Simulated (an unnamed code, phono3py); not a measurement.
## BaO: lattice thermal conductivity, RTA xx against temperature, fitted and tested on a withheld row

The database entry behind the starting cell differs from later determinations by our own check (about 0.7 % short), so it need not match the best structure at ambient conditions.

System: BaO, 1 Ba and 1 O in the cell, space group Fm-3m. Cell as run: a = 3.842, b = 3.842, c = 3.842 Å, angles 60.0, 60.0, 60.0°, 2 atoms. From the study “Phonon transport in BaO (Fm-3m)”.

Method: DFT LDA, scalar-relativistic, plane waves, PAW (unnamed code). Settings shared by all rows: cutoff 420 eV, 6×6×6 k-mesh, fixed occupations, third order supercell 3×3×3, pair cutoff 4.856 Å, distances inside cutoff 3, atoms in the supercell 54, q-mesh of the transport sums 19×19×19, isotopes natural, dipole term asked on, 6×6×6 q-mesh. The program's warnings: rigid motions undeclared and third order batch solves more supercells. A measured thermal conductivity near room temperature is 2.3 W/m/K (arXiv:1611.05714); the calculated 3.52 W/m/K differs by +53 %. The relaxed cell is 4 % smaller in volume than the database cell, which stiffens most phonons and usually raises κ; no run here tested that. Four-phonon, defect and boundary scattering, which are left out, would lower the calculated value; thermal expansion is left out too. The conductivities include the coherence part between close branches; the shares for grains, isotopes, branches and paths are of the relaxation-time populations alone.

The table, with one value held back:

| temperature (K) | lattice thermal conductivity, RTA xx (W/m/K) |
| --- | --- |
| 100 | 8.834 |
| 150 | 5.930 |
| 200 | 4.602 |
| 300 | 3.251 |
| 400 | 2.553 |
| 500 | 2.130 |
| 600 | ? |
| 800 | 1.498 |

**Question.** Choose a law, fit it, and give the withheld lattice thermal conductivity, RTA xx (temperature = 600 K).

**Law.** When phonons scatter mainly on other phonons, their number grows with T and κ falls roughly as 1/T at high temperature, a straight line of ln κ against ln T. Only rows from 300 K up are used. In symbols, ln κ = c0 + c1 ln T, with lattice thermal conductivity, RTA xx in W/m/K.

**Fit.** Least squares on 4 rows: the means are 6.14863 for ln T and 0.819125 for ln κ; the sums about the means are Sxx = 0.514179 and Sxy = -0.405251. So c1 = Sxy/Sxx = -0.78815 and c0 = 0.819125 − c1 × 6.14863 = 5.66517.

| temperature (K) | ln T | ln κ | computed | fit | computed − fit |
| --- | --- | --- | --- | --- | --- |
| 300 | 5.7038 | 1.1790 | 3.251 | 3.2211 | 0.0299 |
| 400 | 5.9915 | 0.9373 | 2.553 | 2.5676 | -0.0146 |
| 500 | 6.2146 | 0.7561 | 2.130 | 2.1536 | -0.0236 |
| 800 | 6.6846 | 0.4041 | 1.498 | 1.4869 | 0.0111 |

The exponent is c1 = -0.788, against −1 for the simple law.

**Prediction.** At temperature = 600 K, ln T = 6.3969, the fit gives ln κ = 0.6235, so the law predicts 1.8654 W/m/K. The computed value is 1.847 W/m/K, 0.0184 below the prediction (1.0 % of it). The row lies between fitted rows, so this is an interpolation.

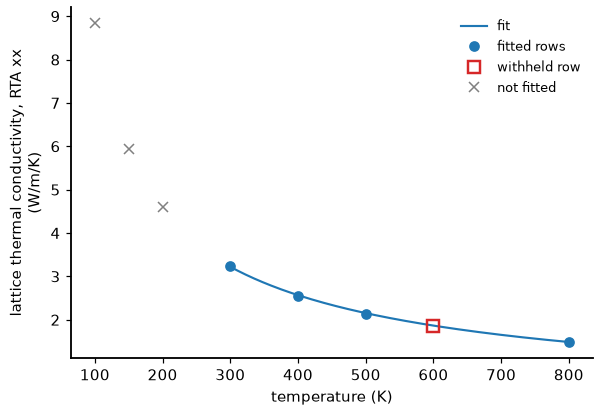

The rows, the fitted law and the withheld row.

Measured cost: 31 min on 16 threads of Arm Neoverse N1, shared host (unnamed code, finite-displacement phonons and thermal conductivity, LDA, BaO, 2 atoms in the unit cell, k-mesh 6×6×6, cutoff 420 eV, q-mesh 6×6×6, third-order supercell 3×3×3, dense mesh 19×19×19).

[Hosts, paths, dates, database ids (printed as entryN), source tags and the programs' standing remarks are cut or masked in the printed files.]

[A step with changed settings may run another functional than the one named; its input shows which.]
